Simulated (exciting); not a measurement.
**S L₂,₃-edge absorption of Na2S, all-electron BSE**

Aim: the S L₂,₃ absorption edge of Na2S with the electron–hole interaction treated explicitly, and what each term of the kernel does.

Calculated with exciting sodium; X-ray absorption, core-level Bethe-Salpeter equation, exchange and statically screened direct term, Tamm-Dancoff, all-electron LAPW+lo PBEsol.

The database entry behind the starting cell differs from later determinations by our own check (about 0.15 % long), so it need not match the best structure at ambient conditions.

**1. Starting point**

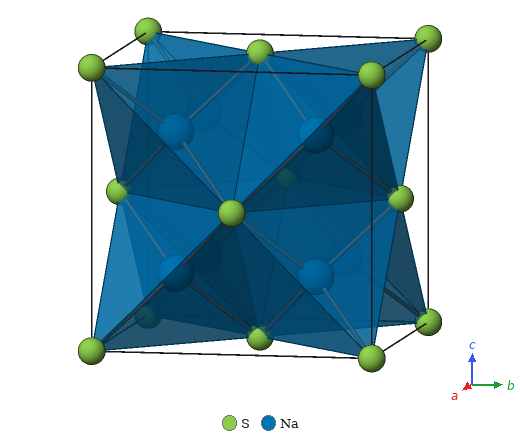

Start, viewed slightly off an axis; sulfur green, sodium blue. This picture shows the conventional cell, with its axes. Some periodic images of atoms are drawn too.

As a file:

```xyz
3
Lattice="0.0000 3.2735 3.2735 3.2735 0.0000 3.2735 3.2735 3.2735 0.0000" Properties=species:S:1:pos:R:3 pbc="T T T"
S     0.0000    0.0000    0.0000
Na    4.9102    4.9102    4.9102
Na    1.6367    1.6367    1.6367
```

Differences between curves are given as r.m.s. difference over r.m.s. height.

**2. Ground state**

The species files are the program's own, with muffin-tin radii set in the input.

Contents of input.xml:

```
<input>
  <title>Na2S</title>
  <structure speciespath="." autormt="false" epslat="1.0e-5">
    <crystal>
      <basevect>0.0000000000 6.1860184678 6.1860184678</basevect>
      <basevect>6.1860184678 0.0000000000 6.1860184678</basevect>
      <basevect>6.1860184678 6.1860184678 0.0000000000</basevect>
    </crystal>
    <species speciesfile="S.xml" rmt="2.300">
      <atom coord="0.0000000000 0.0000000000 0.0000000000"/>
    </species>
    <species speciesfile="Na.xml" rmt="2.300">
      <atom coord="0.7500000000 0.7500000000 0.7500000000"/>
      <atom coord="0.2500000000 0.2500000000 0.2500000000"/>
    </species>
  </structure>
  <groundstate do="fromscratch" xctype="GGA_PBE_SOL" ngridk="4 4 4" rgkmax="7" gmaxvr="14" nempty="8" swidth="0.001" maxscl="100" epsengy="1e-5"/>
</input>
```

Launch:

```console
OMP_NUM_THREADS=1 mpirun -n 2 exciting
```

Numbers of over 12 decimals in the logs are rounded to 6 here.

Log:

```text
EXCITING SODIUM started
********************************************************************************
* Ground-state run starting from atomic densities                              *
********************************************************************************
+ Starting initialization                                                      +
[... lattice and species ...]
 Spin treatment                             :    spin-unpolarised
 Number of Bravais lattice symmetries       :      48
[...]
+ Self-consistent loop stopped                                                 +
 STATE.OUT is written
********************************************************************************
* Groundstate module stopped                                                   *
********************************************************************************
 Total time spent (seconds)                 :        14.13
- CAUTION! Warnings have been written in file WARNING.OUT !                    -
| EXCITING SODIUM stopped                                                      =
[key lines of the parts left out:]
Total energy                               :      -722.77955268
Fermi energy                               :         0.03273946
```

Run time: 15 s. Hardware: 2 MPI ranks of Arm Neoverse V2, shared host.

The warnings file holds hints only, no warning.

The mesh shows a gap of 2.36 eV. Core levels (Dirac, from the valence top):

```tsv
atom	level	energy (eV)
S	1s1/2	-2392.8
S	2s1/2	-202.6
S	2p1/2	-148.5
S	2p3/2	-147.2
Na	1s1/2	-1024.3
```

**3. A richer basis for the empty states**

Each species file gets more local orbitals, built from u and its energy derivative at 0.15 Ha and u at 0.9 Ha.

input.xml is that of step 2.

Contents of SPECIES.xml, added lines:

```
<lo l="L">  <!-- L = 0, 1, 2 -->
  <wf matchingOrder="0" trialEnergy="0.1500" searchE="false"/>
  <wf matchingOrder="1" trialEnergy="0.1500" searchE="false"/>
  <wf matchingOrder="0" trialEnergy="0.9000" searchE="false"/>
</lo>
```

Launch:

```console
OMP_NUM_THREADS=1 mpirun -n 2 exciting
```

Log:

```text
EXCITING SODIUM started
********************************************************************************
* Ground-state run starting from atomic densities                              *
********************************************************************************
+ Starting initialization                                                      +
[... lattice and species ...]
 Spin treatment                             :    spin-unpolarised
 Number of Bravais lattice symmetries       :      48
[...]
+ Self-consistent loop stopped                                                 +
 STATE.OUT is written
********************************************************************************
* Groundstate module stopped                                                   *
********************************************************************************
 Total time spent (seconds)                 :        13.32
- CAUTION! Warnings have been written in file WARNING.OUT !                    -
| EXCITING SODIUM stopped                                                      =
[key lines of the parts left out:]
Total energy                               :      -722.78015644
Fermi energy                               :         0.03321048
```

The job ended after 15 s (2 MPI ranks).

Against the first ground state the total energy moves by -5 meV an atom and the gap by 0.00 eV.

**4. Screening, kernels and BSE for S atom 1**

The absorber has 8 Na at 2.83 Å (cubic, site symmetry m-3m).

Changes to input.xml since step 3:

```diff
@@ -16,3 +16,19 @@
   </structure>
-  <groundstate do="fromscratch" xctype="GGA_PBE_SOL" ngridk="4 4 4" rgkmax="7" gmaxvr="14" nempty="8" swidth="0.001" maxscl="100" epsengy="1e-5"/>
+  <groundstate do="skip" xctype="GGA_PBE_SOL" ngridk="4 4 4" rgkmax="7" gmaxvr="14" nempty="8" swidth="0.001" maxscl="100" epsengy="1e-5"/>
+  <xs xstype="BSE" ngridk="3 3 3" ngridq="3 3 3" vkloff="0.097 0.273 0.493" rgkmax="7" nempty="30" gqmax="3" lmaxapwwf="5" lmaxemat="3" broad="0.01654" tevout="true">
+    <energywindow intv="5.053 6.716" points="452"/>
+    <screening screentype="full" nempty="51"/>
+    <BSE xas="true" xasspecies="1" xasatom="1" xasedge="L23" bsetype="singlet" nstlxas="1 26"/>
+    <qpointset>
+      <qpoint>0 0 0</qpoint>
+    </qpointset>
+    <plan>
+      <doonly task="xsgeneigvec"/>
+      <doonly task="writepmatxs"/>
+      <doonly task="scrgeneigvec"/>
+      <doonly task="scrwritepmat"/>
+      <doonly task="screen"/>
+      <doonly task="scrcoulint"/>
+    </plan>
+  </xs>
 </input>
```

Contents of input.xml for the exchange start (cutoff and plan only):

```
  gqmax="2.5"
  <plan>
    <doonly task="exccoulint"/>
  </plan>
```

Contents of input.xml for the last start (plan only):

```
  <plan>
    <doonly task="bse"/>
  </plan>
```

Launch:

```console
OMP_NUM_THREADS=1 mpirun -n 2 exciting
OMP_NUM_THREADS=1 mpirun -n 2 exciting
OMP_NUM_THREADS=2 exciting
```

Log:

```text
| EXCITING SODIUM started for task xsgeneigvec ( 301)                          =
One-shot GS runs for BSE calculations
One-shot GS runs for k+qmt/2 grids
Info(xsgeneigvec): Generating eigenvectors for Q-point      1
Info(xsgeneigvec): Generation of eigenvectors finished
| EXCITING SODIUM started for task writepmatxs ( 320)                          =
Info(writepmatxs): Momentum matrix elements finished
| EXCITING SODIUM started for task scrgeneigvec ( 401)                         =
One-shot GS runs for BSE calculations
One-shot GS runs for k+qmt/2 grids
[...]
Info(setup_bse_block): Setting up RR part of hamiltonian
Info(setup_bse_block): Singlet spin state
Info(bse): Diagonalizing RR Hamiltonian (TDA)
Info(bse): Invoking Lapack routine ZHEEVR
      4212 eigen solutions found in the interval:
         i1=       1 i2=    4212
Info(bse): Writing excition energies and oscillator strengths to text file.
Info(makespectrum_dist): Making spectrum using formula for coupling with time reversed AR basis.
Info(makespectrum_dist): Using formalism for vanishing momentum transfer.
Info(writederived): Writing quantities derived from the macroscopic dielectric function.
Info(bselauncher): Spectrum finished for iqmt=  1
Info(bselauncher): All done for BSE type singlet
```

Run time: 16 min. Hardware: 2 MPI ranks.

Wall time by task: xsgeneigvec 2.6 s, writepmatxs 3.9 s, scrgeneigvec 2.1 s, scrwritepmat 1.7 s, screen 23 s, scrcoulint 89 s, exccoulint 13 min, bse 54 s.

The S L₂,₃ spectrum of S atom 1 (energy from the Kohn–Sham onset, core level to the lowest empty state found on the meshes used, 149.50 eV; the ground-state mesh sets it, and the shifted mesh has its lowest transition 0.63 eV above it; Im ε scaled to the maximum of the singlet run; cut below the end of the band set):

```tsv
E (eV)	Im ε
-3.0	0.03
-2.0	0.04
-1.0	0.13
0.0	0.22
1.0	0.31
2.0	0.43
3.0	0.53
4.0	0.56
5.0	0.47
6.0	0.54
7.0	0.76
8.0	0.98
9.0	0.96
10.0	0.79
11.0	0.71
12.0	0.83
13.0	0.95
14.0	0.91
15.0	0.78
16.0	0.69
17.0	0.75
18.0	0.76
19.0	0.76
20.0	0.78
```

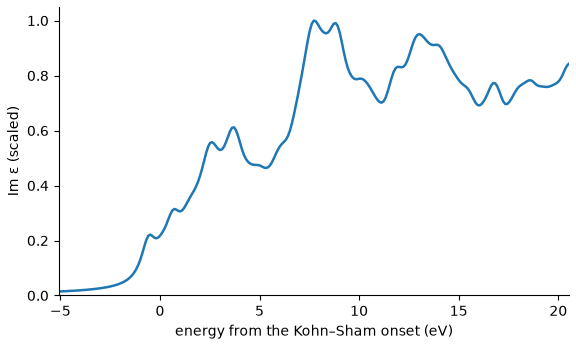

The S L₂,₃ edge of S atom 1.

Maxima (height): 2.6 eV (0.56), 3.7 eV (0.61), 7.7 eV (1.00), 8.8 eV (0.99), 13.0 eV (0.95), 16.7 eV (0.77) and 18.5 eV (0.78); 1 lower ones aren't listed.

The Hamiltonian has 4212 rows. The lowest groups of eigenvalues and the brightest ones, on the scale above (the program counts from the shifted mesh's onset, 0.63 eV higher). Core spinors bring spin-forbidden partners, so dark means forbidden by spin or by symmetry, and the shifted mesh splits states that symmetry would keep together:

```tsv
energy (eV)	states within 10 meV	relative strength
-0.577	4	1.00
0.070	3	0.17
0.080	1	0.15
0.382	2	0.044
0.394	2	0.058
0.470	4	0.14
0.683	2	0.50
2.490	4	0.46
6.887	4	0.46
7.693	4	0.69
12.609	4	0.55
12.789	4	0.47
```

**5. Independent particles**

Changes to input.xml since step 4:

```diff
@@ -20,3 +20,3 @@
     <screening screentype="full" nempty="51"/>
-    <BSE xas="true" xasspecies="1" xasatom="1" xasedge="L23" bsetype="singlet" nstlxas="1 26"/>
+    <BSE xas="true" xasspecies="1" xasatom="1" xasedge="L23" bsetype="IP" nstlxas="1 26"/>
     <qpointset>
@@ -25,8 +25,3 @@
     <plan>
-      <doonly task="xsgeneigvec"/>
-      <doonly task="writepmatxs"/>
-      <doonly task="scrgeneigvec"/>
-      <doonly task="scrwritepmat"/>
-      <doonly task="screen"/>
-      <doonly task="scrcoulint"/>
+      <doonly task="bse"/>
     </plan>
```

Launch:

```console
OMP_NUM_THREADS=2 exciting
```

Log:

```text
| EXCITING SODIUM started for task bse ( 445)                                  =
Info(bselauncher): Init time:    0.405678
Info(bselauncher): Setting up and diagonalizing BSE Hamiltonian.
Info(bselauncher): Using momentum transfer vectors from list :   1 to  1
Info(bselauncher): Distributing qmt-points over   1 processes.
Info(bselauncher): BSE type: IP
Info(bselauncher): Momentum transfer list index: iqmt=  1
Info(bselauncher): Momentum transfer: vqmtl=   0.000   0.000   0.000
Info(bse): Inspecting occupations...
Info(setranges_modxs): Number of non-reduced k-points:       27
[...]
highest unoccupied state:  38
  Opening gap with a scissor of:      0.000/H      0.000/eV
Info(select_transitions): Number of participating transitions:    4212
Info(bse): Selecting transitions...
Info(bse):bsegap (eV):   150.127153
Info(bse): IP requested, nothing much to do
Info(bse): Writing excition energies and oscillator strengths to text file.
Info(makespectrum_dist): Making spectrum using formula for coupling with time reversed AR basis.
Info(makespectrum_dist): Using formalism for vanishing momentum transfer.
Info(writederived): Writing quantities derived from the macroscopic dielectric function.
Info(bselauncher): Spectrum finished for iqmt=  1
Info(bselauncher): All done for BSE type IP
```

Elapsed: 1.5 s, on 2 threads.

Maxima (height): 5.1 eV (0.35), 9.9 eV (0.79), 15.3 eV (0.97), 17.7 eV (0.89) and 19.4 eV (0.91). Against the singlet run the r.m.s. difference is 36 %. Moving the earlier curve by +2.5 eV leaves 19 %. The highest maximum lies at 15.3 eV (0.97), against 7.7 eV (1.00).

**6. Exchange alone**

Changes to input.xml since step 5:

```diff
@@ -20,3 +20,3 @@
     <screening screentype="full" nempty="51"/>
-    <BSE xas="true" xasspecies="1" xasatom="1" xasedge="L23" bsetype="IP" nstlxas="1 26"/>
+    <BSE xas="true" xasspecies="1" xasatom="1" xasedge="L23" bsetype="RPA" nstlxas="1 26"/>
     <qpointset>
```

Launch:

```console
OMP_NUM_THREADS=2 exciting
```

Log:

```text
| EXCITING SODIUM started for task bse ( 445)                                  =
Info(bselauncher): Init time:    0.406948
Info(bselauncher): Setting up and diagonalizing BSE Hamiltonian.
Info(bselauncher): Using momentum transfer vectors from list :   1 to  1
Info(bselauncher): Distributing qmt-points over   1 processes.
Info(bselauncher): BSE type: RPA
Info(bselauncher): Momentum transfer list index: iqmt=  1
Info(bselauncher): Momentum transfer: vqmtl=   0.000   0.000   0.000
Info(bse): Inspecting occupations...
Info(setranges_modxs): Number of non-reduced k-points:       27
[...]
Info(setup_bse_block): Setting up RR part of hamiltonian
Info(setup_bse_block): Using RPA approximation
Info(bse): Diagonalizing RR Hamiltonian (TDA)
Info(bse): Invoking Lapack routine ZHEEVR
      4212 eigen solutions found in the interval:
         i1=       1 i2=    4212
Info(bse): Writing excition energies and oscillator strengths to text file.
Info(makespectrum_dist): Making spectrum using formula for coupling with time reversed AR basis.
Info(makespectrum_dist): Using formalism for vanishing momentum transfer.
Info(writederived): Writing quantities derived from the macroscopic dielectric function.
Info(bselauncher): Spectrum finished for iqmt=  1
Info(bselauncher): All done for BSE type RPA
```

The job ended after 56 s (2 threads).

Maxima (height): 9.9 eV (0.74), 15.3 eV (0.94), 16.5 eV (0.87), 17.8 eV (0.89) and 19.4 eV (0.91); 2 lower ones aren't listed. The spectrum differs from the independent-particle run by 4 % r.m.s.

**7. Direct term alone**

Changes to input.xml since step 6:

```diff
@@ -20,3 +20,3 @@
     <screening screentype="full" nempty="51"/>
-    <BSE xas="true" xasspecies="1" xasatom="1" xasedge="L23" bsetype="RPA" nstlxas="1 26"/>
+    <BSE xas="true" xasspecies="1" xasatom="1" xasedge="L23" bsetype="triplet" nstlxas="1 26"/>
     <qpointset>
```

Launch:

```console
OMP_NUM_THREADS=2 exciting
```

Log:

```text
| EXCITING SODIUM started for task bse ( 445)                                  =
Info(bselauncher): Init time:    0.406437
Info(bselauncher): Setting up and diagonalizing BSE Hamiltonian.
Info(bselauncher): Using momentum transfer vectors from list :   1 to  1
Info(bselauncher): Distributing qmt-points over   1 processes.
Info(bselauncher): BSE type: triplet
Info(bselauncher): Momentum transfer list index: iqmt=  1
Info(bselauncher): Momentum transfer: vqmtl=   0.000   0.000   0.000
Info(bse): Inspecting occupations...
[...]
Info(setup_bse_block): Setting up RR part of hamiltonian
Info(setup_bse_block): Triplet spin state
Info(bse): Diagonalizing RR Hamiltonian (TDA)
Info(bse): Invoking Lapack routine ZHEEVR
      4212 eigen solutions found in the interval:
         i1=       1 i2=    4212
Info(bse): Writing excition energies and oscillator strengths to text file.
Info(makespectrum_dist): Making spectrum using formula for coupling with time reversed AR basis.
Info(makespectrum_dist): Using formalism for vanishing momentum transfer.
Info(writederived): Writing quantities derived from the macroscopic dielectric function.
Info(bselauncher): Spectrum finished for iqmt=  1
Info(bselauncher): All done for BSE type triplet
```

Run time: 56 s. Hardware: 2 threads.

Maxima (height): 7.7 eV (1.06), 8.7 eV (1.02), 12.9 eV (0.95), 16.7 eV (0.75) and 18.5 eV (0.76); 3 lower ones aren't listed. Against the singlet run the r.m.s. difference is 4 %. The highest maximum lies at 7.7 eV (1.06), against 7.7 eV (1.00).

**8. Another input**

In this try the input is made faulty on purpose, to show what that does.

Changes to input.xml since step 7:

```diff
@@ -17,6 +17,6 @@
   <groundstate do="skip" xctype="GGA_PBE_SOL" ngridk="4 4 4" rgkmax="7" gmaxvr="14" nempty="8" swidth="0.001" maxscl="100" epsengy="1e-5"/>
-  <xs xstype="BSE" ngridk="3 3 3" ngridq="3 3 3" vkloff="0.097 0.273 0.493" rgkmax="7" nempty="30" gqmax="3" lmaxapwwf="5" lmaxemat="3" broad="0.01654" tevout="true">
+  <xs xstype="BSE" ngridk="3 3 3" ngridq="3 3 3" vkloff="0.097 0.273 0.493" rgkmax="7" nempty="30" gqmax="0.6" lmaxapwwf="5" lmaxemat="3" broad="0.01654" tevout="true">
     <energywindow intv="5.053 6.716" points="452"/>
     <screening screentype="full" nempty="51"/>
-    <BSE xas="true" xasspecies="1" xasatom="1" xasedge="L23" bsetype="triplet" nstlxas="1 26"/>
+    <BSE xas="true" xasspecies="1" xasatom="1" xasedge="L23" bsetype="singlet" nstlxas="1 26"/>
     <qpointset>
@@ -25,3 +25,6 @@
     <plan>
-      <doonly task="bse"/>
+      <doonly task="xsgeneigvec"/>
+      <doonly task="screen"/>
+      <doonly task="scrcoulint"/>
+      <doonly task="exccoulint"/>
     </plan>
```

Contents of input.xml for the last start (plan only):

```
  <plan>
    <doonly task="bse"/>
  </plan>
```

Launch:

```console
OMP_NUM_THREADS=1 mpirun -n 2 exciting
OMP_NUM_THREADS=2 exciting
```

Log:

```text
| EXCITING SODIUM started for task xsgeneigvec ( 301)                          =
One-shot GS runs for BSE calculations
One-shot GS runs for k+qmt/2 grids
Info(xsgeneigvec): Generating eigenvectors for Q-point      1
Info(xsgeneigvec): Generation of eigenvectors finished
| EXCITING SODIUM started for task screen ( 430)                               =
Info(screenlauncher): Calculating screening for unshifted q-grid.
Info(screenlauncher): Number of q points:       4
Info(screenlauncher): lowest (partially)  unoccupied state:     13
[...]
Info(setup_bse_block): Setting up RR part of hamiltonian
Info(setup_bse_block): Singlet spin state
Info(bse): Diagonalizing RR Hamiltonian (TDA)
Info(bse): Invoking Lapack routine ZHEEVR
      4212 eigen solutions found in the interval:
         i1=       1 i2=    4212
Info(bse): Writing excition energies and oscillator strengths to text file.
Info(makespectrum_dist): Making spectrum using formula for coupling with time reversed AR basis.
Info(makespectrum_dist): Using formalism for vanishing momentum transfer.
Info(writederived): Writing quantities derived from the macroscopic dielectric function.
Info(bselauncher): Spectrum finished for iqmt=  1
Info(bselauncher): All done for BSE type singlet
```

Wall time 88 s (2 MPI ranks).

Wall time by task: xsgeneigvec 2.6 s, screen 5.1 s, scrcoulint 19 s, exccoulint 5.9 s, bse 53 s.

The input has a fault: the cutoff of the kernels is far too low. Against the singlet run the r.m.s. difference is 6 %. The highest maximum lies at 8.9 eV (0.95), against 7.7 eV (1.00). The first bright state moves from -0.58 to -0.36 eV. The kernels miss the short-range part of the Coulomb interaction, its components above their cutoff.

```tsv
E (eV)	first run	this run
-3.0	0.03	0.02
-2.0	0.04	0.04
-1.0	0.13	0.09
0.0	0.22	0.21
1.0	0.31	0.33
2.0	0.43	0.47
3.0	0.53	0.51
4.0	0.56	0.52
5.0	0.47	0.43
6.0	0.54	0.50
7.0	0.76	0.69
8.0	0.98	0.94
9.0	0.96	0.94
10.0	0.79	0.73
11.0	0.71	0.67
12.0	0.83	0.77
13.0	0.95	0.88
14.0	0.91	0.86
15.0	0.78	0.79
16.0	0.69	0.71
17.0	0.75	0.76
18.0	0.76	0.74
19.0	0.76	0.80
20.0	0.78	0.80
```

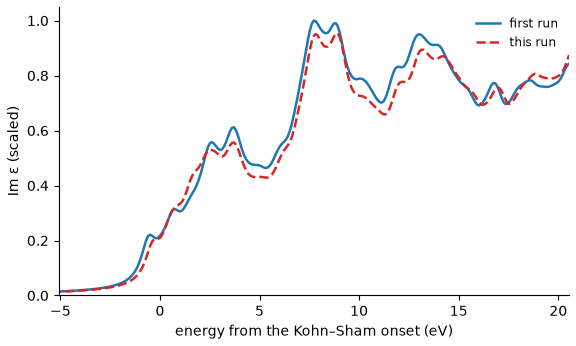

This run beside the first singlet run.

**9. Ground state with other settings**

In this try the input is made faulty on purpose, to show what that does.

Contents of input.xml:

```
<input>
  <title>Na2S</title>
  <structure speciespath="." autormt="false" epslat="1.0e-5">
    <crystal>
      <basevect>0.0000000000 6.1860184678 6.1860184678</basevect>
      <basevect>6.1860184678 0.0000000000 6.1860184678</basevect>
      <basevect>6.1860184678 6.1860184678 0.0000000000</basevect>
    </crystal>
    <species speciesfile="S.xml" rmt="2.300">
      <atom coord="0.0000000000 0.0000000000 0.0000000000"/>
    </species>
    <species speciesfile="Na.xml" rmt="2.300">
      <atom coord="0.7500000000 0.7500000000 0.7500000000"/>
      <atom coord="0.2500000000 0.2500000000 0.2500000000"/>
    </species>
  </structure>
  <groundstate do="fromscratch" xctype="GGA_PBE_SOL" ngridk="4 4 4" rgkmax="4.5" gmaxvr="14" nempty="8" swidth="0.001" maxscl="100" epsengy="1e-5"/>
</input>
```

SPECIES.xml, added lines is that of step 3.

Launch:

```console
OMP_NUM_THREADS=1 mpirun -n 2 exciting
```

Log:

```text
EXCITING SODIUM started
********************************************************************************
* Ground-state run starting from atomic densities                              *
********************************************************************************
+ Starting initialization                                                      +
[... lattice and species ...]
 Spin treatment                             :    spin-unpolarised
 Number of Bravais lattice symmetries       :      48
[...]
+ Self-consistent loop stopped                                                 +
 STATE.OUT is written
********************************************************************************
* Groundstate module stopped                                                   *
********************************************************************************
 Total time spent (seconds)                 :        12.38
- CAUTION! Warnings have been written in file WARNING.OUT !                    -
| EXCITING SODIUM stopped                                                      =
[key lines of the parts left out:]
Total energy                               :      -722.69042195
Fermi energy                               :         0.02076204
```

The job ended after 14 s (2 MPI ranks).

Against the second ground state the total energy moves by 814 meV an atom and the gap by 0.08 eV.

(Part 1 of 2 ends here.)

[Banner, clock and machine lines of the logs are left out without a mark of their own.]

[Logs are printed without paths, hosts, clocks, repeated set-up lines and the standing remarks that a program may print on its own settings, such as how far it seeks lower states.]

[Hosts, paths, dates, database ids (printed as entryN), source tags and the programs' standing remarks are cut or masked in the printed files.]
